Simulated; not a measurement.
# AuC (doublet): PBE0, B3LYP over a scan of the distance Au1–C2, def2-SVP

Aim: run AuC (doublet) with these functionals over a scan of the distance Au1–C2, and hold them against the top wave-function level at the same points.

Computed with an electronic-structure code, Gaussian basis. Level: def2-SVP, all electrons in the functionals.

To be run: PBE0, B3LYP, at 1.528 Å; 1.718 Å; 1.866 Å; 2.061 Å; 2.255 Å; 2.632 Å; 2.940 Å; 3.424 Å; 4.196 Å; 5.029 Å; 6.450 Å.

18 further runs of the same task are left out: 15 that didn't finish, 3 set aside as unsound or not needed.

### 1 The system

The geometry derives from a PBE0/def2-TZVP stationary point (not a proven minimum). One bond is set to the value named and the two fragments are kept rigid. No spin-orbit coupling is included. Elements past krypton take def2 core potentials.

2 atoms, charge 0, spin multiplicity 2.

Atoms are counted from 1 here; the program's logs count them from 0.

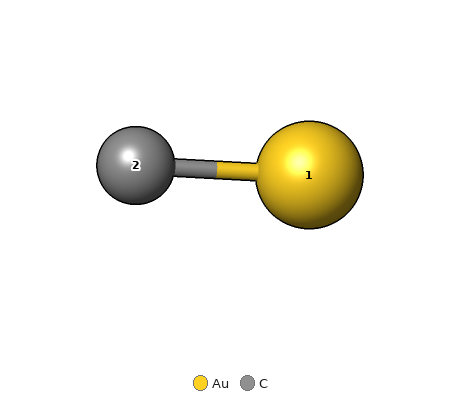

The geometry (gold amber, carbon grey); atoms are numbered from 1 in the order of the file.

No dispersion term is added. B3LYP takes the VWN-RPA correlation.

The geometry shown and the zero of energy belong to the point 1.866 Å. The yardstick, UCCSD(T), and other wave-function levels (R restricted, U unrestricted, valence and pair active spaces) come from earlier runs.

### 2 PBE0, 1.528 Å

in.yaml reads:

```yaml
crystal:
  periodic: [false, false, false]
  atoms:
    - {symbol: Au, position_ang: [0.000000, 0.000000, 0.000000]}
    - {symbol: C, position_ang: [0.000000, 0.000000, 1.528000]}
basis:
  gaussian: {orbitals: def2-SVP}
magnetization: {spin_polarized: true, initial_magnetization: 1}
hamiltonian: {xc: {name: PBE0}}
output: {orbitals: {seedname: orbitals}}
```

The run is started by

```console
$ dft run in.yaml --threads 1 --pin off --events-out ev --progress --plain --max-ram 2393MiB
```

The program printed:

```text
Functional definition: PBE0
  name "PBE0"
  cite "Adamo & Barone, J. Chem. Phys. 110, 6158 (1999) doi:10.1063/1.478522"
  cite "Perdew, Burke & Ernzerhof, Phys. Rev. Lett. 77, 3865 (1996) doi:10.1103/PhysRevLett.77.3865"
  parent pbe
  parameter a = 0.25
  parameter kappa = 0.804
  parameter beta = 0.06672455060314922
  exchange = (1 - a)*pbe_x(kappa = kappa, mu = beta*pi^2/3) + a*exact_x
  correlation = pbe_c(beta = beta)
474 factors; integrals over basis functions are off by at most 1.1e-3 eV
mean field evaluation 1: about -4716.1062 eV, gradient 3.2e1 eV
mean field evaluation 2: about -4694.0534 eV, gradient 7.4e1 eV
mean field evaluation 4: about -4720.3292 eV, gradient 7.1e-1 eV
mean field evaluation 8: about -4720.4443 eV, gradient 1.1e-1 eV
mean field evaluation 16: about -4720.4443 eV, gradient 2.5e-5 eV
mean field -4720.44431602 eV, -173.4731289817 hartree, gradient 2.8e-5 eV, S^2 0.753009; 1 other end points of the search recorded, 0 dependent functions left out
reference -4720.44433879 eV, -173.4731298184 hartree; 13, 12 occupied and 33, 34 virtual orbitals, 474 factors
Total energy: -4720.44433879 eV, -173.4731298184 hartree
```

Run time: 3.3 s. Hardware: 1 thread of Intel Xeon Platinum 8259CL at 2.50GHz, shared host.

From the report: ⟨S²⟩ of the determinant 0.753 (pure doublet: 0.75).

### 3 PBE0, 1.718 Å

in.yaml reads:

```yaml
crystal:
  periodic: [false, false, false]
  atoms:
    - {symbol: Au, position_ang: [0.000000, 0.000000, 0.000000]}
    - {symbol: C, position_ang: [0.000000, 0.000000, 1.718000]}
basis:
  gaussian: {orbitals: def2-SVP}
magnetization: {spin_polarized: true, initial_magnetization: 1}
hamiltonian: {xc: {name: PBE0}}
output: {forces: true, orbitals: {seedname: orbitals}}
```

Same command.

The program printed, shortened:

```text
Functional definition: PBE0
  name "PBE0"
  cite "Adamo & Barone, J. Chem. Phys. 110, 6158 (1999) doi:10.1063/1.478522"
  cite "Perdew, Burke & Ernzerhof, Phys. Rev. Lett. 77, 3865 (1996) doi:10.1103/PhysRevLett.77.3865"
  parent pbe
[...]
474 factors; integrals over basis functions are off by at most 7.5e-4 eV
[...]
mean field -4722.43235523 eV, -173.5461880749 hartree, gradient 3.2e-5 eV, S^2 0.754047; 1 other end points of the search recorded, 0 dependent functions left out
[...]
reference -4722.43237746 eV, -173.5461888922 hartree; 13, 12 occupied and 33, 34 virtual orbitals, 474 factors
Total energy: -4722.43237746 eV, -173.5461888922 hartree
Atom 0 at     0.000000     0.000000     0.000000 Å, force    -0.000000     0.000000    -4.652496 eV/Å
Atom 1 at     0.000000     0.000000     1.718000 Å, force     0.000000    -0.000000     4.652496 eV/Å
Dipole moment:    -0.000000     0.000000    -0.387599 e Å
```

Run time: 4.2 s. Hardware: 1 thread of Intel Xeon Platinum 8259CL at 2.50GHz, shared host.

From the report: ⟨S²⟩ of the determinant 0.754 (pure doublet: 0.75).

### 4 PBE0, 1.866 Å

in.yaml reads:

```yaml
crystal:
  periodic: [false, false, false]
  atoms:
    - {symbol: Au, position_ang: [0.000000, 0.000000, 0.000000]}
    - {symbol: C, position_ang: [0.000000, 0.000000, 1.865600]}
basis:
  gaussian: {orbitals: def2-SVP}
magnetization: {spin_polarized: true, initial_magnetization: 1}
hamiltonian: {xc: {name: PBE0}}
output: {orbitals: {seedname: orbitals}}
```

Same command.

The program printed:

```text
Functional definition: PBE0
  name "PBE0"
  cite "Adamo & Barone, J. Chem. Phys. 110, 6158 (1999) doi:10.1063/1.478522"
  cite "Perdew, Burke & Ernzerhof, Phys. Rev. Lett. 77, 3865 (1996) doi:10.1103/PhysRevLett.77.3865"
  parent pbe
  parameter a = 0.25
  parameter kappa = 0.804
  parameter beta = 0.06672455060314922
  exchange = (1 - a)*pbe_x(kappa = kappa, mu = beta*pi^2/3) + a*exact_x
  correlation = pbe_c(beta = beta)
472 factors; integrals over basis functions are off by at most 1.1e-3 eV
mean field evaluation 1: about -4721.6722 eV, gradient 1.4e1 eV
mean field evaluation 2: about -4717.3716 eV, gradient 3.2e1 eV
mean field evaluation 4: about -4722.6696 eV, gradient 1.6e0 eV
mean field evaluation 8: about -4722.7413 eV, gradient 1.8e-1 eV
mean field evaluation 16: about -4722.7418 eV, gradient 6.8e-4 eV
mean field -4722.74177103 eV, -173.5575588959 hartree, gradient 7.6e-6 eV, S^2 0.755515; 1 other end points of the search recorded, 0 dependent functions left out
reference -4722.74179299 eV, -173.5575597029 hartree; 13, 12 occupied and 33, 34 virtual orbitals, 472 factors
Total energy: -4722.74179299 eV, -173.5575597029 hartree
```

Run time: 3 s. Hardware: 1 thread of Intel Xeon Platinum 8259CL at 2.50GHz, shared host.

From the report: ⟨S²⟩ of the determinant 0.756 (pure doublet: 0.75).

### 5 PBE0, 2.061 Å

in.yaml reads:

```yaml
crystal:
  periodic: [false, false, false]
  atoms:
    - {symbol: Au, position_ang: [0.000000, 0.000000, 0.000000]}
    - {symbol: C, position_ang: [0.000000, 0.000000, 2.061000]}
basis:
  gaussian: {orbitals: def2-SVP}
magnetization: {spin_polarized: true, initial_magnetization: 1}
hamiltonian: {xc: {name: PBE0}}
output: {forces: true, orbitals: {seedname: orbitals}}
```

Same command.

The program printed, shortened:

```text
Functional definition: PBE0
  name "PBE0"
  cite "Adamo & Barone, J. Chem. Phys. 110, 6158 (1999) doi:10.1063/1.478522"
  cite "Perdew, Burke & Ernzerhof, Phys. Rev. Lett. 77, 3865 (1996) doi:10.1103/PhysRevLett.77.3865"
  parent pbe
[...]
470 factors; integrals over basis functions are off by at most 1.4e-3 eV
[...]
mean field -4722.48653215 eV, -173.5481790402 hartree, gradient 3.6e-6 eV, S^2 0.759919; 3 other end points of the search recorded, 0 dependent functions left out
[...]
reference -4722.48655455 eV, -173.5481798632 hartree; 13, 12 occupied and 33, 34 virtual orbitals, 470 factors
Total energy: -4722.48655455 eV, -173.5481798632 hartree
Atom 0 at     0.000000     0.000000     0.000000 Å, force    -0.000000     0.000000     2.268859 eV/Å
Atom 1 at     0.000000     0.000000     2.061000 Å, force     0.000000    -0.000000    -2.268859 eV/Å
Dipole moment:    -0.000000    -0.000000    -0.327362 e Å
```

Wall time 6 s (1 thread of Intel Xeon Platinum 8259CL at 2.50GHz, shared host).

From the report: ⟨S²⟩ of the determinant 0.760 (pure doublet: 0.75).

From 1.866 Å: +0.255 eV.

### 6 PBE0, 2.255 Å

in.yaml: that of step 5 with these lines changed.

```diff
@@ -4,3 +4,3 @@
     - {symbol: Au, position_ang: [0.000000, 0.000000, 0.000000]}
-    - {symbol: C, position_ang: [0.000000, 0.000000, 2.061000]}
+    - {symbol: C, position_ang: [0.000000, 0.000000, 2.255000]}
 basis:
```

Same command.

The program printed, shortened:

```text
Functional definition: PBE0
  name "PBE0"
  cite "Adamo & Barone, J. Chem. Phys. 110, 6158 (1999) doi:10.1063/1.478522"
  cite "Perdew, Burke & Ernzerhof, Phys. Rev. Lett. 77, 3865 (1996) doi:10.1103/PhysRevLett.77.3865"
  parent pbe
[...]
470 factors; integrals over basis functions are off by at most 8.6e-4 eV
[...]
mean field -4721.97420456 eV, -173.5293513484 hartree, gradient 3.2e-6 eV, S^2 0.774509; 3 other end points of the search recorded, 0 dependent functions left out
[...]
reference -4721.97422727 eV, -173.5293521830 hartree; 13, 12 occupied and 33, 34 virtual orbitals, 470 factors
Total energy: -4721.97422727 eV, -173.5293521830 hartree
Atom 0 at     0.000000     0.000000     0.000000 Å, force     0.000000     0.000000     2.832990 eV/Å
Atom 1 at     0.000000     0.000000     2.255000 Å, force    -0.000000    -0.000000    -2.832990 eV/Å
Dipole moment:     0.000000     0.000000    -0.263154 e Å
```

It took 6.5 s on 1 thread of Intel Xeon Platinum 8259CL at 2.50GHz, shared host.

From the report: ⟨S²⟩ of the determinant 0.775 (pure doublet: 0.75).

From 1.866 Å: +0.768 eV.

### 7 PBE0, 2.632 Å

in.yaml: that of step 6 with these lines changed.

```diff
@@ -4,3 +4,3 @@
     - {symbol: Au, position_ang: [0.000000, 0.000000, 0.000000]}
-    - {symbol: C, position_ang: [0.000000, 0.000000, 2.255000]}
+    - {symbol: C, position_ang: [0.000000, 0.000000, 2.632000]}
 basis:
```

Same command.

The program printed, shortened:

```text
Functional definition: PBE0
  name "PBE0"
  cite "Adamo & Barone, J. Chem. Phys. 110, 6158 (1999) doi:10.1063/1.478522"
  cite "Perdew, Burke & Ernzerhof, Phys. Rev. Lett. 77, 3865 (1996) doi:10.1103/PhysRevLett.77.3865"
  parent pbe
[...]
470 factors; integrals over basis functions are off by at most 4.4e-4 eV
[...]
mean field -4721.00266915 eV, -173.4936480806 hartree, gradient 4.1e-6 eV, S^2 1.078763; 6 other end points of the search recorded, 0 dependent functions left out
[...]
reference -4721.00269324 eV, -173.4936489659 hartree; 13, 12 occupied and 33, 34 virtual orbitals, 470 factors
Total energy: -4721.00269324 eV, -173.4936489659 hartree
Atom 0 at     0.000000     0.000000     0.000000 Å, force     0.000000    -0.000000     2.081253 eV/Å
Atom 1 at     0.000000     0.000000     2.632000 Å, force    -0.000000     0.000000    -2.081253 eV/Å
Dipole moment:    -0.000000    -0.003515    -0.128033 e Å
```

It took 6.5 s on 1 thread of Intel Xeon Platinum 8259CL at 2.50GHz, shared host.

From the report: ⟨S²⟩ of the determinant 1.079 (pure doublet: 0.75).

From 1.866 Å: +1.739 eV.

### 8 PBE0, 2.940 Å

in.yaml: that of step 7 with these lines changed.

```diff
@@ -4,3 +4,3 @@
     - {symbol: Au, position_ang: [0.000000, 0.000000, 0.000000]}
-    - {symbol: C, position_ang: [0.000000, 0.000000, 2.632000]}
+    - {symbol: C, position_ang: [0.000000, 0.000000, 2.940000]}
 basis:
```

Launched as before.

The program printed, shortened:

```text
Functional definition: PBE0
  name "PBE0"
  cite "Adamo & Barone, J. Chem. Phys. 110, 6158 (1999) doi:10.1063/1.478522"
  cite "Perdew, Burke & Ernzerhof, Phys. Rev. Lett. 77, 3865 (1996) doi:10.1103/PhysRevLett.77.3865"
  parent pbe
[...]
470 factors; integrals over basis functions are off by at most 6.2e-4 eV
[...]
mean field -4720.52154177 eV, -173.4759669756 hartree, gradient 4.6e-6 eV, S^2 1.366157; 14 other end points of the search recorded, 0 dependent functions left out
[...]
reference -4720.52156688 eV, -173.4759678983 hartree; 13, 12 occupied and 33, 34 virtual orbitals, 470 factors
Total energy: -4720.52156688 eV, -173.4759678983 hartree
Atom 0 at     0.000000     0.000000     0.000000 Å, force    -0.000000    -0.000000     1.101142 eV/Å
Atom 1 at     0.000000     0.000000     2.940000 Å, force     0.000000     0.000000    -1.101142 eV/Å
Dipole moment:     0.000000    -0.000000     0.015172 e Å
```

It took 23 s on 1 thread of Intel Xeon Platinum 8259CL at 2.50GHz, shared host.

From the report: ⟨S²⟩ of the determinant 1.366 (pure doublet: 0.75). The determinant is far from a pure spin state, so its energy mixes those of several spin states (harmless only where they are near-degenerate, as at dissociation).

From 1.866 Å: +2.220 eV.

### 9 PBE0, 3.424 Å

in.yaml reads:

```yaml
crystal:
  periodic: [false, false, false]
  atoms:
    - {symbol: Au, position_ang: [0.000000, 0.000000, 0.000000]}
    - {symbol: C, position_ang: [0.000000, 0.000000, 3.424000]}
basis:
  gaussian: {orbitals: def2-SVP}
magnetization: {spin_polarized: true, initial_magnetization: 1}
hamiltonian: {xc: {name: PBE0}}
output: {orbitals: {seedname: orbitals}}
```

The command is unchanged.

The program printed, shortened:

```text
Functional definition: PBE0
  name "PBE0"
  cite "Adamo & Barone, J. Chem. Phys. 110, 6158 (1999) doi:10.1063/1.478522"
  cite "Perdew, Burke & Ernzerhof, Phys. Rev. Lett. 77, 3865 (1996) doi:10.1103/PhysRevLett.77.3865"
  parent pbe
[...]
470 factors; integrals over basis functions are off by at most 5.7e-4 eV
[...]
mean field -4720.19702452 eV, -173.4640411865 hartree, gradient 3.3e-6 eV, S^2 1.626377; 15 other end points of the search recorded, 0 dependent functions left out
reference -4720.19705147 eV, -173.4640421771 hartree; 13, 12 occupied and 33, 34 virtual orbitals, 470 factors
Total energy: -4720.19705147 eV, -173.4640421771 hartree
```

Wall time 22 s (1 thread of Intel Xeon Platinum 8259CL at 2.50GHz, shared host).

From the report: ⟨S²⟩ of the determinant 1.626 (pure doublet: 0.75). The determinant is far from a pure spin state, so its energy mixes those of several spin states (harmless only where they are near-degenerate, as at dissociation).

From 1.866 Å: +2.545 eV.

### 10 PBE0, 4.196 Å

in.yaml: that of step 9 with these lines changed.

```diff
@@ -4,3 +4,3 @@
     - {symbol: Au, position_ang: [0.000000, 0.000000, 0.000000]}
-    - {symbol: C, position_ang: [0.000000, 0.000000, 3.424000]}
+    - {symbol: C, position_ang: [0.000000, 0.000000, 4.196000]}
 basis:
```

The command is unchanged.

The program printed, shortened:

```text
Functional definition: PBE0
  name "PBE0"
  cite "Adamo & Barone, J. Chem. Phys. 110, 6158 (1999) doi:10.1063/1.478522"
  cite "Perdew, Burke & Ernzerhof, Phys. Rev. Lett. 77, 3865 (1996) doi:10.1103/PhysRevLett.77.3865"
  parent pbe
[...]
470 factors; integrals over basis functions are off by at most 6.6e-4 eV
[...]
mean field -4720.05811601 eV, -173.4589363930 hartree, gradient 3.5e-6 eV, S^2 1.733740; 12 other end points of the search recorded, 0 dependent functions left out
reference -4720.05814397 eV, -173.4589374207 hartree; 13, 12 occupied and 33, 34 virtual orbitals, 470 factors
Total energy: -4720.05814397 eV, -173.4589374207 hartree
```

Wall time 20 s (1 thread of Intel Xeon Platinum 8259CL at 2.50GHz, shared host).

From the report: ⟨S²⟩ of the determinant 1.734 (pure doublet: 0.75). The determinant is far from a pure spin state, so its energy mixes those of several spin states (harmless only where they are near-degenerate, as at dissociation).

From 1.866 Å: +2.684 eV.

### 11 PBE0, 5.029 Å

in.yaml: that of step 10 with these lines changed.

```diff
@@ -4,3 +4,3 @@
     - {symbol: Au, position_ang: [0.000000, 0.000000, 0.000000]}
-    - {symbol: C, position_ang: [0.000000, 0.000000, 4.196000]}
+    - {symbol: C, position_ang: [0.000000, 0.000000, 5.029000]}
 basis:
```

The command is unchanged.

The program printed, shortened:

```text
Functional definition: PBE0
  name "PBE0"
  cite "Adamo & Barone, J. Chem. Phys. 110, 6158 (1999) doi:10.1063/1.478522"
  cite "Perdew, Burke & Ernzerhof, Phys. Rev. Lett. 77, 3865 (1996) doi:10.1103/PhysRevLett.77.3865"
  parent pbe
[...]
470 factors; integrals over basis functions are off by at most 4.4e-4 eV
[...]
mean field -4720.02739121 eV, -173.4578072774 hartree, gradient 5.9e-6 eV, S^2 1.751316; 15 other end points of the search recorded, 0 dependent functions left out
reference -4720.02742113 eV, -173.4578083771 hartree; 13, 12 occupied and 33, 34 virtual orbitals, 470 factors
Total energy: -4720.02742113 eV, -173.4578083771 hartree
```

Run time: 20 s. Hardware: 1 thread of Intel Xeon Platinum 8259CL at 2.50GHz, shared host.

From the report: ⟨S²⟩ of the determinant 1.751 (pure doublet: 0.75). The determinant is far from a pure spin state, so its energy mixes those of several spin states (harmless only where they are near-degenerate, as at dissociation).

From 1.866 Å: +2.714 eV.

### 12 PBE0, 6.450 Å

in.yaml reads:

```yaml
crystal:
  periodic: [false, false, false]
  atoms:
    - {symbol: Au, position_ang: [0.000000, 0.000000, 0.000000]}
    - {symbol: C, position_ang: [0.000000, 0.000000, 6.450000]}
basis:
  gaussian: {orbitals: def2-SVP}
magnetization: {spin_polarized: true, initial_magnetization: 1}
hamiltonian: {xc: {name: PBE0}}
output: {forces: true, orbitals: {seedname: orbitals}}
```

The command is unchanged.

The program printed, shortened:

```text
Functional definition: PBE0
  name "PBE0"
  cite "Adamo & Barone, J. Chem. Phys. 110, 6158 (1999) doi:10.1063/1.478522"
  cite "Perdew, Burke & Ernzerhof, Phys. Rev. Lett. 77, 3865 (1996) doi:10.1103/PhysRevLett.77.3865"
  parent pbe
[...]
470 factors; integrals over basis functions are off by at most 2.0e-4 eV
[...]
mean field -4720.01753054 eV, -173.4574449045 hartree, gradient 1.2e-6 eV, S^2 1.753727; 16 other end points of the search recorded, 0 dependent functions left out
[...]
reference -4720.01756273 eV, -173.4574460876 hartree; 13, 12 occupied and 33, 34 virtual orbitals, 470 factors
Total energy: -4720.01756273 eV, -173.4574460876 hartree
Atom 0 at     0.000000     0.000000     0.000000 Å, force    -0.000000    -0.000000     0.001633 eV/Å
Atom 1 at     0.000000     0.000000     6.450000 Å, force     0.000000    -0.000000    -0.001633 eV/Å
Dipole moment:     0.000000    -0.000000     0.002331 e Å
```

Run time: 30 s. Hardware: 1 thread of Intel Xeon Platinum 8259CL at 2.50GHz, shared host.

From the report: ⟨S²⟩ of the determinant 1.754 (pure doublet: 0.75). The determinant is far from a pure spin state, so its energy mixes those of several spin states (harmless only where they are near-degenerate, as at dissociation).

From 1.866 Å: +2.724 eV.

### 13 B3LYP, 1.528 Å

in.yaml reads:

```yaml
crystal:
  periodic: [false, false, false]
  atoms:
    - {symbol: Au, position_ang: [0.000000, 0.000000, 0.000000]}
    - {symbol: C, position_ang: [0.000000, 0.000000, 1.528000]}
basis:
  gaussian: {orbitals: def2-SVP}
magnetization: {spin_polarized: true, initial_magnetization: 1}
hamiltonian: {xc: {name: B3LYP}}
```

Same command.

The program printed, shortened:

```text
Functional definition: B3LYP
  name "B3LYP"
  cite "Stephens, Devlin, Chabalowski & Frisch, J. Phys. Chem. 98, 11623 (1994) doi:10.1021/j100096a001"
  cite "Becke, Phys. Rev. A 38, 3098 (1988) doi:10.1103/PhysRevA.38.3098"
  cite "Lee, Yang & Parr, Phys. Rev. B 37, 785 (1988) doi:10.1103/PhysRevB.37.785"
  cite "Vosko, Wilk & Nusair, Can. J. Phys. 58, 1200 (1980) doi:10.1139/p80-159"
[...]
474 factors; integrals over basis functions are off by at most 1.1e-3 eV
[...]
mean field -4723.31354526 eV, -173.5785712113 hartree, gradient 2.0e-5 eV, S^2 0.752611; 1 other end points of the search recorded, 0 dependent functions left out
reference -4723.31371695 eV, -173.5785775209 hartree; 13, 12 occupied and 33, 34 virtual orbitals, 474 factors
Total energy: -4723.31371695 eV, -173.5785775209 hartree
```

It took 3.1 s on 1 thread of Intel Xeon Platinum 8259CL at 2.50GHz, shared host.

From the report: ⟨S²⟩ of the determinant 0.753 (pure doublet: 0.75).

### 14 B3LYP, 1.718 Å

in.yaml: that of step 13 with these lines changed.

```diff
@@ -4,3 +4,3 @@
     - {symbol: Au, position_ang: [0.000000, 0.000000, 0.000000]}
-    - {symbol: C, position_ang: [0.000000, 0.000000, 1.528000]}
+    - {symbol: C, position_ang: [0.000000, 0.000000, 1.718000]}
 basis:
```

The command is unchanged.

The program printed, shortened:

```text
Functional definition: B3LYP
  name "B3LYP"
  cite "Stephens, Devlin, Chabalowski & Frisch, J. Phys. Chem. 98, 11623 (1994) doi:10.1021/j100096a001"
  cite "Becke, Phys. Rev. A 38, 3098 (1988) doi:10.1103/PhysRevA.38.3098"
  cite "Lee, Yang & Parr, Phys. Rev. B 37, 785 (1988) doi:10.1103/PhysRevB.37.785"
  cite "Vosko, Wilk & Nusair, Can. J. Phys. 58, 1200 (1980) doi:10.1139/p80-159"
[...]
474 factors; integrals over basis functions are off by at most 7.5e-4 eV
[...]
mean field -4725.38064490 eV, -173.6545357221 hartree, gradient 6.0e-6 eV, S^2 0.753741; 1 other end points of the search recorded, 0 dependent functions left out
reference -4725.38081831 eV, -173.6545420947 hartree; 13, 12 occupied and 33, 34 virtual orbitals, 474 factors
Total energy: -4725.38081831 eV, -173.6545420947 hartree
```

Wall time 2.3 s (1 thread of Intel Xeon Platinum 8259CL at 2.50GHz, shared host).

From the report: ⟨S²⟩ of the determinant 0.754 (pure doublet: 0.75).

### 15 B3LYP, 1.866 Å

in.yaml: that of step 14 with these lines changed.

```diff
@@ -4,3 +4,3 @@
     - {symbol: Au, position_ang: [0.000000, 0.000000, 0.000000]}
-    - {symbol: C, position_ang: [0.000000, 0.000000, 1.718000]}
+    - {symbol: C, position_ang: [0.000000, 0.000000, 1.865600]}
 basis:
```

The command is unchanged.

The program printed, shortened:

```text
Functional definition: B3LYP
  name "B3LYP"
  cite "Stephens, Devlin, Chabalowski & Frisch, J. Phys. Chem. 98, 11623 (1994) doi:10.1021/j100096a001"
  cite "Becke, Phys. Rev. A 38, 3098 (1988) doi:10.1103/PhysRevA.38.3098"
  cite "Lee, Yang & Parr, Phys. Rev. B 37, 785 (1988) doi:10.1103/PhysRevB.37.785"
  cite "Vosko, Wilk & Nusair, Can. J. Phys. 58, 1200 (1980) doi:10.1139/p80-159"
[...]
472 factors; integrals over basis functions are off by at most 1.1e-3 eV
[...]
mean field -4725.73817011 eV, -173.6676745310 hartree, gradient 2.4e-5 eV, S^2 0.755026; 1 other end points of the search recorded, 0 dependent functions left out
reference -4725.73834057 eV, -173.6676807956 hartree; 13, 12 occupied and 33, 34 virtual orbitals, 472 factors
Total energy: -4725.73834057 eV, -173.6676807956 hartree
```

Run time: 2.7 s. Hardware: 1 thread of Intel Xeon Platinum 8259CL at 2.50GHz, shared host.

From the report: ⟨S²⟩ of the determinant 0.755 (pure doublet: 0.75).

(Continued in part 2 of 2.)
